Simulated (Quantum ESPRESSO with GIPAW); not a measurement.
# Chemical-shift anisotropy of ¹⁰⁹Ag in Ag₃SI

Ag₃SI, cubic, space group Pm3̄m (No. 221). The magnetic shielding tensors come from a GIPAW calculation (PBEsol, Quantum ESPRESSO), with the atoms as given. The plot shows what the Ag site would give in a powder that doesn't spin, from the shielding tensor alone; couplings to other nuclei are left out, and 19 ppm of broadening is added. No reference line is used, so all values count from the isotropic shift.

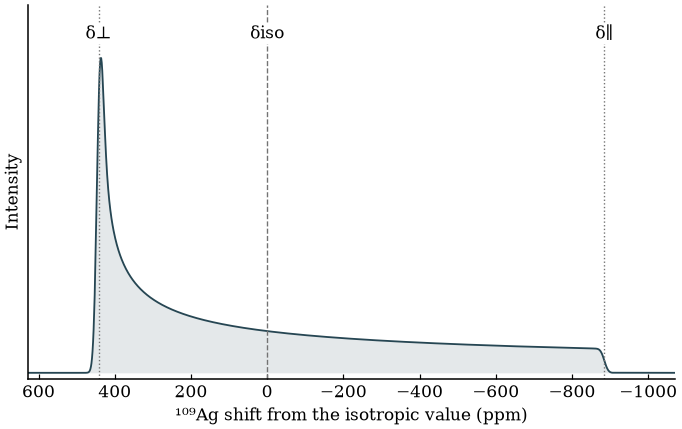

Each Ag atom has two S at 2.44 Å. Two of the three principal shifts coincide, so the pattern has one high edge at δ⊥ = 442.5 ppm, where the field lies across the unique axis, and runs out at δ∥ = −885.0 ppm, where it lies along it. Far more crystallites have the axis across the field than along it, which is why the edge at δ⊥ is the high one. The span is 1327.5 ppm. Fast spinning at the magic angle would gather all this into one line at zero, the mean of the three. Spin–orbit coupling, which iodine would call for, is left out.

Wall times in the study that this comes from, which may hold more runs than are used here (PBEsol, Ag3SI, 5 atoms, k-mesh 5×5×5, cutoff 55 Ry), all on 2 MPI ranks of Arm Neoverse N1, shared host:

| program | run | wall time |
| --- | --- | --- |
| Quantum ESPRESSO's pw.x | SCF | 82 s |
| Quantum ESPRESSO's gipaw.x | NMR shieldings | 14 min |

Each time is that of one step. Some steps read the files of earlier runs, which need not all be listed here.

[This study's Quantum ESPRESSO runs used a patched development version (8.0dev).]
